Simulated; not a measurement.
# Single-point calculation of Rb

The run: single-point calculation of Rb (1 atom in the cell). Method and program: DFT LDA, scalar-relativistic, plane waves, PAW, no spin polarisation.

The structure derives from a Materials Project entry. Figures and captions count atoms from 1; the log counts them from 0 in places.

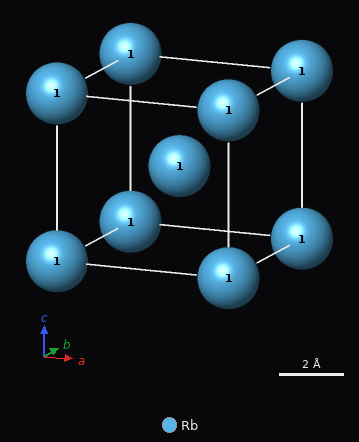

**Figure 1.** The structure (spheres-only view of the cell 2 times as large as that of the calculation, set on its symmetry axes, seen slightly off an axis; atoms are numbered from 1 in the order of the input).

Input file:
```yaml
crystal:
  lattice:
    - [-2.9545118615, 2.9545118615, 2.7308451955]
    - [2.9545118615, -2.9545118615, 2.7308451955]
    - [2.9545118615, 2.9545118615, -2.7308451955]
  atoms:
    - { symbol: Rb, position: [0.0, 0.0, 0.0] }
basis:
  ecutwfc: 420
  fft_grid_basis: typed
kpoints:
  mp_grid: { grid: [8, 8, 8] }
hamiltonian:
  xc: lda
  pseudopotentials: { kind: paw }
scf:
  occupations: { method: gaussian, width: 0.05 }
output:
  forces: true
  stress: true
  eigenvalues: true
  bader: true
  write_density: true
  volumetric_format: npy
```

Hardware: 1 thread of Arm Neoverse N1, 98 GiB of memory available, shared host.

Launch command:
```bash
dft run input.yaml --threads 1 --pin off --max-ram 2560MiB --backend cpu --events-out ev --progress --plain --runs-dir out
```

Output:
```
Engine: dft, aarch64-unknown-linux-gnu
Pseudopotentials: kind: paw
Pseudopotential: Rb, paw, valence charge 9, recommended cutoff 420 eV (normal), Rb.paw
Functional definition: SPW92
  exchange = slater_x
  correlation = pw_c
Crystal: 1 atoms, lattice volume = 95.352 Å³
Basis set: ecut = 420 eV, 1857 PW (Γ)
Bands: 9, of which v1, the nominal top of the filled ones, is band 5 counted from 1 (4 counted from 0)
Symmetry: 16 space group operations
Space group: I4/mmm (ITA 139), of the structure as read, at distance tolerance 4.6e-5 Å
k-points: 59 of 512
Non-local potential: Rb, projectors of the file, l = 0: 3, l = 1: 2, l = 2: 2
PAW form: soft (Blöchl's): semilocal exchange-correlation on the pseudo side does not see the compensation charge
PAW frozen core: Rb, regenerated for the run's functional, and the local potential with it (the file was generated under x = pbe(κ = 0.804, μ = 0.2195149727645171), c = pbe(β = 0.06672455060314922))
PAW one-centre angular grid: Rb, 110 points (default); XC on 64 Gauss nodes
Initial density: superposition of atomic densities (neutral atoms: chi_scale 0, normalization atom), corrected by the library's trained network
Initial wavefunctions: pseudopotential atomic-orbital guess
Functional: x = slater, c = lda
SCF iter   1: F=—  HF=-3170.718465 eV  |F-HF|=—  |Δ(HF+E_count)|=         —  Δρ=2.59e-3  dr2=2.84e-3  ethr=1.77e-3  ⟨swp⟩=7.2  Hψ=4472  notcnv=0
preconditioner: auto → Kerker (q_TF=auto, 1.841 Å⁻¹)  [metal: Δε(μ)=0.036 eV  Ē_g=3.440 eV  σ=0.050 eV  W_gap=0.39  n_scr=12 (ndim 8)  ℏωp=3.8 eV  f_vac=0.000  D(μ)=1.40/eV (n_scr^D=12)]
SCF iter   2: F=—  HF=-3170.718808 eV  |F-HF|=—  |Δ(HF+E_count)|=   3.43e-4  Δρ=1.34e-3  dr2=8.97e-4  ethr=3.16e-5  ⟨swp⟩=2.0  Hψ=1137  notcnv=0
SCF iter   3: F=—  HF=-3170.718926 eV  |F-HF|=—  |Δ(HF+E_count)|=   1.18e-4  Δρ=1.95e-4  dr2=7.56e-5  ethr=9.97e-6  ⟨swp⟩=2.0  Hψ=773  notcnv=0
SCF iter   4: F=—  HF=-3170.718968 eV  |F-HF|=—  |Δ(HF+E_count)|=   4.25e-5  Δρ=9.97e-5  dr2=1.57e-5  ethr=8.40e-7  ⟨swp⟩=2.5  Hψ=774  notcnv=0
SCF iter   5: F=—  HF=-3170.718969 eV  |F-HF|=—  |Δ(HF+E_count)|=   1.31e-6  Δρ=3.29e-5  dr2=2.88e-6  ethr=1.74e-7  ⟨swp⟩=2.0  Hψ=715  notcnv=0
SCF iter   6: F=-3170.718969 eV  HF=-3170.718969 eV  |F-HF|=3.89e-8  |Δ(HF+E_count)|=   1.81e-7  Δρ=6.36e-6  dr2=6.99e-8  ethr=1.11e-9  ⟨swp⟩=5.8  Hψ=3133  notcnv=0
SCF 1 converged in 6 iterations: F = -3170.718969 eV  dr2 = 6.99e-8
  greatest PAW one-centre occupation: 0.975 electrons in one spin orbital (limit 2), on the Rb atom at site 0 (counted from 0), in its partial waves of l = 0
SCF converged after 6 iterations
Free energy (F): -3170.718969 eV
Harris-Foulkes:  -3170.718969 eV  (|F-HF|=3.89e-8)
Internal energy: -3170.717252 eV  (E = F + TS)
E sigma→0 (E₀):  -3170.718111 eV
Entropy (-TS):   -0.001718 eV (-1.718 meV/atom)
Fermi energy:    1.544791 eV
--- Per-component energies (eV) ---
  E_band       = -122.484262
  E_kinetic    = 190.754542
  E_local      = -722.972018  (includes V_loc(G=0)·N_el)
  E_nonlocal   = 177.878206
  E_hartree    = 202.878508
  E_xc         = -127.231217
  E_vxc        = -133.991035  (∫ρ·V_xc dr)
  E_paw        = -2523.636615  (= ΣΔE_a)
  E_vpaw       = -39.908019  (= ΣTr[D̂ρ^β])
  E_aug_tail   = -0.000002  (compensation charges beyond the density's cutoff)
  E_ewald      = -368.659915
  E_core_change = 0.271259  (= ΣΔE_core)
  E_smearing   = -0.001718  (= −TS)
  E_closure    = -0.000000  (closes the sum)
  Σ components = -3170.718969   (vs F -3170.718969, Δ=0.00e0)
--- Forces (eV/Å), atoms counted from 1 ---
  atom   1  Rb     0.00000000     0.00000000    -0.00000000
  max |Σ_I F_I| component: 9.86e-32 eV/Å
--- Stress (GPa, compression-positive) ---
       -0.479249      -0.000000       0.000000
       -0.000000      -0.479249       0.000000
        0.000000       0.000000      -0.505671
  P = ⅓ Tr σ = -0.4881 GPa (-4.881 kbar)
--- Band table (eV; the first three rows and the last of 59) ---
  k-point 0: bands = ["-27.3605", "-11.3981", "-11.3981", "-11.3961", "-0.3828", "4.8380", "5.2344", "5.2344", "5.7462"]
  k-point 1: bands = ["-27.3600", "-11.4106", "-11.3997", "-11.3977", "-0.2148", "4.5992", "5.0545", "5.3966", "5.5231"]
  k-point 2: bands = ["-27.3589", "-11.4404", "-11.4083", "-11.3967", "0.2671", "3.8284", "4.7148", "5.5555", "5.8724"]
  k-point 58: bands = ["-27.3545", "-11.4620", "-11.4620", "-11.4474", "2.7677", "2.9280", "4.4244", "4.4244", "5.1847"]
--- Bader charges: 1 site ---
  site symbol  charge [e]  shift [e]
     0     Rb      0.0000     0.0000
  estimated error of the sums over rays = 3.8e-7 e
```

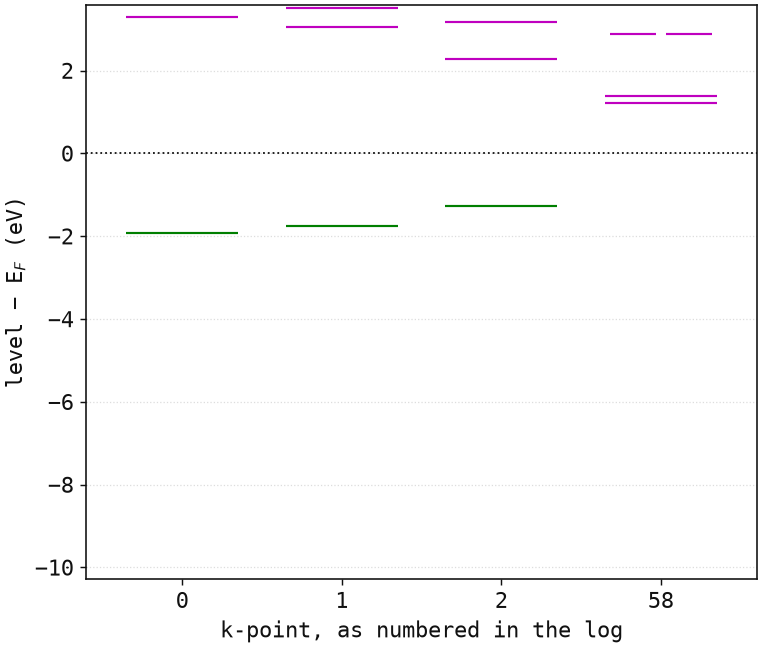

**Figure 2.** Kohn–Sham levels near the Fermi level (dotted) at the few k-points that the log prints; levels within 0.02 eV of each other stand side by side. The system is metallic on the full mesh.

Results in brief:

- outcome: converged
- space group (tolerance 0.01 Å): I4/mmm (139)
- electrons treated: 9
- free energy: −3170.7190 eV
- Fermi energy: 1.545 eV
- gap on the k-point mesh: none (metallic)
- pressure: −0.49 GPa
- largest force (length of the vector): under 0.001 eV/Å
- wall time: 10 s
- peak memory: 0.31 GiB
